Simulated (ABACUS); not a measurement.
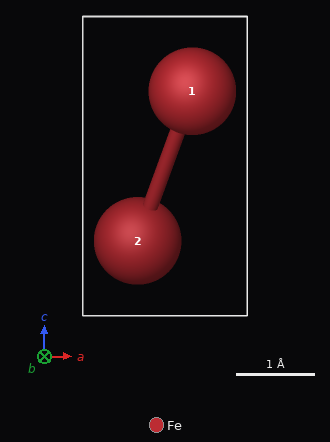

The structure as given in the input (ball-and-stick view of the cell of the calculation, along the b axis; atoms are numbered from 1 in the order of the input).

Run report: Fe, band-structure run (part 1 of 3)

- system: Fe (P6₃/mmc, 2 atoms in the cell)
- method: Kohn-Sham DFT of a periodic cell, PBE, PseudoDojo NC SR 0.4.1 PBE standard, spin-polarised (ABACUS 3.10.1)

The structure derives from a Materials Project entry. It belongs to a series of runs on one base structure; here: basis = pw.

Output:
```
ABACUS v3.10.1

               Atomic-orbital Based Ab-initio Computation at UStc

 ------------------------------------------------------------------------------------

 READING GENERAL INFORMATION
                           global_out_dir = OUT.Fe/
                           global_in_card = INPUT
                               pseudo_dir = ./
                              orbital_dir =
                                    DSIZE = 4
                                    GSIZE = 1

 READING UNITCELL INFORMATION
                                    ntype = 1
                  lattice constant (Bohr) = 1.88973
              lattice constant (Angstrom) = 1

 READING ATOM TYPE 1
                               atom label = Fe
                      L=0, number of zeta = 1
                      L=1, number of zeta = 1
                      L=2, number of zeta = 1
             number of atom for this type = 2
               magnetization of element 1 = 3

                        TOTAL ATOM NUMBER = 2
DIRECT COORDINATES
    atom                   x                   y                   z     mag                  vx                  vy                  vz
taud_Fe1            0.6666666667        0.3333333333        0.7500000000  3.0000        0.0000000000        0.0000000000        0.0000000000
taud_Fe2            0.3333333333        0.6666666667        0.2500000000  3.0000        0.0000000000        0.0000000000        0.0000000000

                          Volume (Bohr^3) = 133.038
                             Volume (A^3) = 19.7141

 Lattice vectors: (Cartesian coordinate: in unit of a_0)
             +2.43416                  +0                  +0
             -1.21708            +2.10804                  +0
                   +0                  +0            +3.84193
 Reciprocal vectors: (Cartesian coordinate: in unit of 2 pi/a_0)
             +0.41082           +0.237187                  -0
                   -0           +0.474374                  -0
                   +0                  -0           +0.260286
 The esolver type has been set to : ksdft_pw

                PAO radial cut off (Bohr) = 7

 Read in pseudopotential file is Fe.upf
                     pseudopotential type = NC
          exchange-correlation functional = PBE
                 nonlocal core correction = 1
                        valence electrons = 16
                                     lmax = 2
                           number of zeta = 4
                     number of projectors = 6
                           L of projector = 0
                           L of projector = 0
                           L of projector = 1
                           L of projector = 1
                           L of projector = 2
                           L of projector = 2
     initial pseudo atomic orbital number = 20
 The readin total magnetization is 6

 SETUP THE ELECTRONS NUMBER
            electron number of element Fe = 16
      total electron number of element Fe = 32
            AUTOSET number of electrons:  = 32
                           occupied bands = 16
                                   NBANDS = 29
                                   NLOCAL = 18

%%%%%%%%%%%%%%%%%%%%%%%%%%%%%%%%%%%%%%%%%%%%%%%%%%%%%%%%%%%%%%%%%%%%%%%%%%%%%%%%%%%%%%%%%%%%%%%%%%%%%%%%%%
 Warning: the number of valence electrons in pseudopotential > 8 for Fe: [Ar] 3d6 4s2
 Pseudopotentials with additional electrons can yield (more) accurate outcomes, but may be less efficient.
 If you're confident that your chosen pseudopotential is appropriate, you can safely ignore this warning.
%%%%%%%%%%%%%%%%%%%%%%%%%%%%%%%%%%%%%%%%%%%%%%%%%%%%%%%%%%%%%%%%%%%%%%%%%%%%%%%%%%%%%%%%%%%%%%%%%%%%%%%%%%

 SETUP THE PLANE WAVE BASIS
 energy cutoff for charge/potential (unit:Ry) = 360
            fft grid for charge/potential = [ 27, 27, 45 ]
                        fft grid division = [ 1, 1, 1 ]
        big fft grid for charge/potential = [ 27, 27, 45 ]
                                     nbxx = 32805
                                     nrxx = 32805

 SETUP PLANE WAVES FOR CHARGE/POTENTIAL
                    number of plane waves = 15319
                         number of sticks = 517

 PARALLEL PW FOR CHARGE/POTENTIAL
     PROC   COLUMNS(POT)             PW
        1            517          15319
 --------------- sum -------------------
        1            517          15319
                            number of |g| = 796
                                  max |g| = 32.5583
                                  min |g| = 0

----------- Double Check Mixing Parameters Begin ------------
mixing_type: broyden
mixing_beta: 0.4
mixing_gg0: 1
mixing_gg0_min: 0.1
mixing_beta_mag: 1.6
mixing_gg0_mag: 0
mixing_ndim: 8
----------- Double Check Mixing Parameters End ------------

 LATTICE VECTORS: (CARTESIAN COORDINATE: IN UNIT OF A0)
             +2.43416                  +0                  +0
             -1.21708            +2.10804                  +0
                   +0                  +0            +3.84193
                       right hand lattice = 1
                                   NORM_A = 2.43416
                                   NORM_B = 2.43416
                                   NORM_C = 3.84193
                           ALPHA (DEGREE) = 90
                           BETA  (DEGREE) = 90
                           GAMMA (DEGREE) = 120

 The lattice vectors have been changed (STRU_SIMPLE.cif)

(for optimal symmetric configuration:)
                             BRAVAIS TYPE = 4
                     BRAVAIS LATTICE NAME = 04. Hexagonal cell
                                    ibrav = 4
                                    IBRAV = 4
                                  BRAVAIS = HEXAGONAL CELL
                       LATTICE CONSTANT A = 2.43416
                                C/A RATIO = 1.57834
Original cell was already a primitive cell.
                        ROTATION MATRICES = 24
              PURE POINT GROUP OPERATIONS = 12
                   SPACE GROUP OPERATIONS = 24
                                       C2 = 3
                                       C3 = 2
                                       C4 = 0
                                       C6 = 0
                                       S1 = 3
                                       S3 = 0
                                       S4 = 0
                                       S6 = 2
                              POINT GROUP = D_3d
                                       C2 = 7
                                       C3 = 2
                                       C4 = 0
                                       C6 = 2
                                       S1 = 7
                                       S3 = 2
                                       S4 = 0
                                       S6 = 2
               POINT GROUP IN SPACE GROUP = D_6h

 SETUP K-POINTS
                                    nspin = 2
                   Input type of k points = Monkhorst-Pack(Gamma)
                                   nkstot = 320
                       right hand lattice = 1
(for reciprocal lattice: )
                             BRAVAIS TYPE = 4
                     BRAVAIS LATTICE NAME = 04. Hexagonal cell
                                    ibrav = 4
                       right hand lattice = 1
(for k-lattice: )
                             BRAVAIS TYPE = 4
                     BRAVAIS LATTICE NAME = 04. Hexagonal cell
                                    ibrav = 4
                       right hand lattice = 1
                        ROTATION MATRICES = 24
                               nkstot_ibz = 30
K-POINTS REDUCTION ACCORDING TO SYMMETRY
     IBZ    DIRECT_X    DIRECT_Y    DIRECT_Z  WEIGHT  ibz2bz
       1  0.00000000  0.00000000  0.00000000  0.0031       0
       2 -0.12500000  0.12500000  0.00000000  0.0187       1
       3 -0.25000000  0.25000000  0.00000000  0.0187       2
       4 -0.37500000  0.37500000  0.00000000  0.0187       3
       5  0.50000000  0.50000000  0.00000000  0.0094       4
       6 -0.12500000  0.25000000  0.00000000  0.0187       9
       7 -0.25000000  0.37500000  0.00000000  0.0375      10
       8  0.50000000  0.37500000  0.00000000  0.0375      11
       9  0.50000000  0.25000000  0.00000000  0.0187      18
      10  0.37500000  0.37500000  0.00000000  0.0187      19
      11  0.00000000  0.00000000  0.20000000  0.0063      64
      12 -0.12500000  0.12500000  0.20000000  0.0375      65
      13 -0.25000000  0.25000000  0.20000000  0.0375      66
      14 -0.37500000  0.37500000  0.20000000  0.0375      67
      15  0.50000000  0.50000000  0.20000000  0.0187      68
      16 -0.12500000  0.25000000  0.20000000  0.0375      73
      17 -0.25000000  0.37500000  0.20000000  0.0750      74
      18  0.50000000  0.37500000  0.20000000  0.0750      75
      19  0.50000000  0.25000000  0.20000000  0.0375      82
      20  0.37500000  0.37500000  0.20000000  0.0375      83
      21  0.00000000  0.00000000  0.40000000  0.0063     128
      22 -0.12500000  0.12500000  0.40000000  0.0375     129
      23 -0.25000000  0.25000000  0.40000000  0.0375     130
      24 -0.37500000  0.37500000  0.40000000  0.0375     131
      25  0.50000000  0.50000000  0.40000000  0.0187     132
      26 -0.12500000  0.25000000  0.40000000  0.0375     137
      27 -0.25000000  0.37500000  0.40000000  0.0750     138
      28  0.50000000  0.37500000  0.40000000  0.0750     139
      29  0.50000000  0.25000000  0.40000000  0.0375     146
      30  0.37500000  0.37500000  0.40000000  0.0375     147

                               nkstot now = 30
[... K-POINTS DIRECT COORDINATES: 30 rows ...]

           k-point number in this process = 8
       minimum distributed K point number = 7
[... stars of the k points ...]
                             nks(nspin=2) = 16
                          nkstot(nspin=2) = 60

[... K-POINTS CARTESIAN COORDINATES: 16 rows ...]

[... K-POINTS DIRECT COORDINATES: 16 rows ...]

 SETUP PLANE WAVES FOR WAVE FUNCTIONS
     energy cutoff for wavefunc (unit:Ry) = 90
              fft grid for wave functions = [ 27, 27, 45 ]
                    number of plane waves = 2851
                         number of sticks = 163

 PARALLEL PW FOR WAVE FUNCTIONS
     PROC   COLUMNS(POT)             PW
        1            163           2851
 --------------- sum -------------------
        1            163           2851

 SETUP NONLOCAL PSEUDOPOTENTIALS IN PLANE WAVE BASIS
 Fe non-local projectors:
 projector 1 L=0
 projector 2 L=0
 projector 3 L=1
 projector 4 L=1
 projector 5 L=2
 projector 6 L=2
      TOTAL NUMBER OF NONLOCAL PROJECTORS = 36

 Init Non-Local PseudoPotential table :
 Init Non-Local-Pseudopotential done.

                                     npwx = 1927

 Make real space PAO into reciprocal space.
       max mesh points in Pseudopotential = 701
     dq(describe PAO in reciprocal space) = 0.01
                                    max q = 1143

 number of pseudo atomic orbitals for Fe is 4
WARNING: norm of atomic wavefunction # 3 of atomic type Fe is 0.999976, renormalized
WARNING: norm of atomic wavefunction # 4 of atomic type Fe is 0.996498, renormalized

 -------------------------------------------
 SELF-CONSISTENT
 -------------------------------------------
                                 init_chg = atomic

 PW ALGORITHM --------------- ION=   1  ELEC=   1--------------------------------
 Notice: Threshold on eigenvalues was too large.
 hsover_error=0.32 > DRHO=0.107612
 Origin diag ethr = 0.01
 New diag ethr = 0.000336289
          total magnetism (Bohr mag/cell) = 4.30268
       absolute magnetism (Bohr mag/cell) = 4.31921
                        nelec for spin up = 18.1513
                      nelec for spin down = 13.8487

 Density error is 0.108104602524
                          Error Threshold = 0.000336289014584
----------------------------------------------------------
     Energy           Rydberg                 eV
----------------------------------------------------------
 E_KohnSham     -501.2584728451      -6819.9714014712
 E_Harris       -504.8493009942      -6868.8271248378
 E_Fermi        1.6647533511         22.6501313395
----------------------------------------------------------

 PW ALGORITHM --------------- ION=   1  ELEC=   2--------------------------------
          total magnetism (Bohr mag/cell) = 2.86959244185
       absolute magnetism (Bohr mag/cell) = 3.11569108299
                        nelec for spin up = 17.4347962209
                      nelec for spin down = 14.5652037791

 Density error is 0.0143262955838
                          Error Threshold = 0.000337826882886
----------------------------------------------------------
     Energy           Rydberg                 eV
----------------------------------------------------------
 E_KohnSham     -501.2962508767      -6820.4853979612
 E_Harris       -501.8708040110      -6828.3025943906
 E_Fermi        1.6233185730         22.0863822617
----------------------------------------------------------

 PW ALGORITHM --------------- ION=   1  ELEC=   3--------------------------------
          total magnetism (Bohr mag/cell) = 1.98530182621
       absolute magnetism (Bohr mag/cell) = 2.18565540773
                        nelec for spin up = 16.9926509131
                      nelec for spin down = 15.0073490869

 Density error is 0.0107383343901
                          Error Threshold = 4.47696736993e-05
----------------------------------------------------------
     Energy           Rydberg                 eV
----------------------------------------------------------
 E_KohnSham     -501.3069358694      -6820.6307747443
 E_Harris       -501.8504672772      -6828.0258989331
 E_Fermi        1.6202831325         22.0450829756
----------------------------------------------------------

 PW ALGORITHM --------------- ION=   1  ELEC=   4--------------------------------
          total magnetism (Bohr mag/cell) = 0.901612169806
       absolute magnetism (Bohr mag/cell) = 1.06513858938
                        nelec for spin up = 16.4508060849
                      nelec for spin down = 15.5491939151

 Density error is 0.00507113120796
                          Error Threshold = 3.35572949691e-05
----------------------------------------------------------
     Energy           Rydberg                 eV
----------------------------------------------------------
 E_KohnSham     -501.2831223086      -6820.3067746273
 E_Harris       -501.5548919773      -6824.0043906654
 E_Fermi        1.6210410999         22.0553956506
----------------------------------------------------------

 PW ALGORITHM --------------- ION=   1  ELEC=   5--------------------------------
          total magnetism (Bohr mag/cell) = -0.481018312189
       absolute magnetism (Bohr mag/cell) = 0.541825965236
                        nelec for spin up = 15.7594908439
                      nelec for spin down = 16.2405091561

 Density error is 0.0039962464215
                          Error Threshold = 1.58472850249e-05
----------------------------------------------------------
     Energy           Rydberg                 eV
----------------------------------------------------------
 E_KohnSham     -501.3216781325      -6820.8313535238
 E_Harris       -500.6052788788      -6811.0842416311
 E_Fermi        1.6078214755         21.8755334331
----------------------------------------------------------

 PW ALGORITHM --------------- ION=   1  ELEC=   6--------------------------------
          total magnetism (Bohr mag/cell) = 0.117175081903
       absolute magnetism (Bohr mag/cell) = 0.150336735835
                        nelec for spin up = 16.058587541
                      nelec for spin down = 15.941412459

 Density error is 0.000676724787477
                          Error Threshold = 1.24882700672e-05
----------------------------------------------------------
     Energy           Rydberg                 eV
----------------------------------------------------------
 E_KohnSham     -501.3306424305      -6820.9533190553
 E_Harris       -501.5894865368      -6824.4750737946
 E_Fermi        1.6134890803         21.9526451530
----------------------------------------------------------

 PW ALGORITHM --------------- ION=   1  ELEC=   7--------------------------------
          total magnetism (Bohr mag/cell) = -0.100616555679
       absolute magnetism (Bohr mag/cell) = 0.130783401577
                        nelec for spin up = 15.9496917222
                      nelec for spin down = 16.0503082778

 Density error is 0.000381967994094
                          Error Threshold = 2.11476496087e-06
----------------------------------------------------------
     Energy           Rydberg                 eV
----------------------------------------------------------
 E_KohnSham     -501.3325715999      -6820.9795667515
 E_Harris       -501.2362078890      -6819.6684712028
 E_Fermi        1.6092453240         21.8949058856
----------------------------------------------------------

 PW ALGORITHM --------------- ION=   1  ELEC=   8--------------------------------
          total magnetism (Bohr mag/cell) = -0.00574553442928
       absolute magnetism (Bohr mag/cell) = 0.00775744091633
                        nelec for spin up = 15.9971272328
                      nelec for spin down = 16.0028727672

 Density error is 9.4794432598e-06
                          Error Threshold = 1.19364998154e-06
----------------------------------------------------------
     Energy           Rydberg                 eV
```
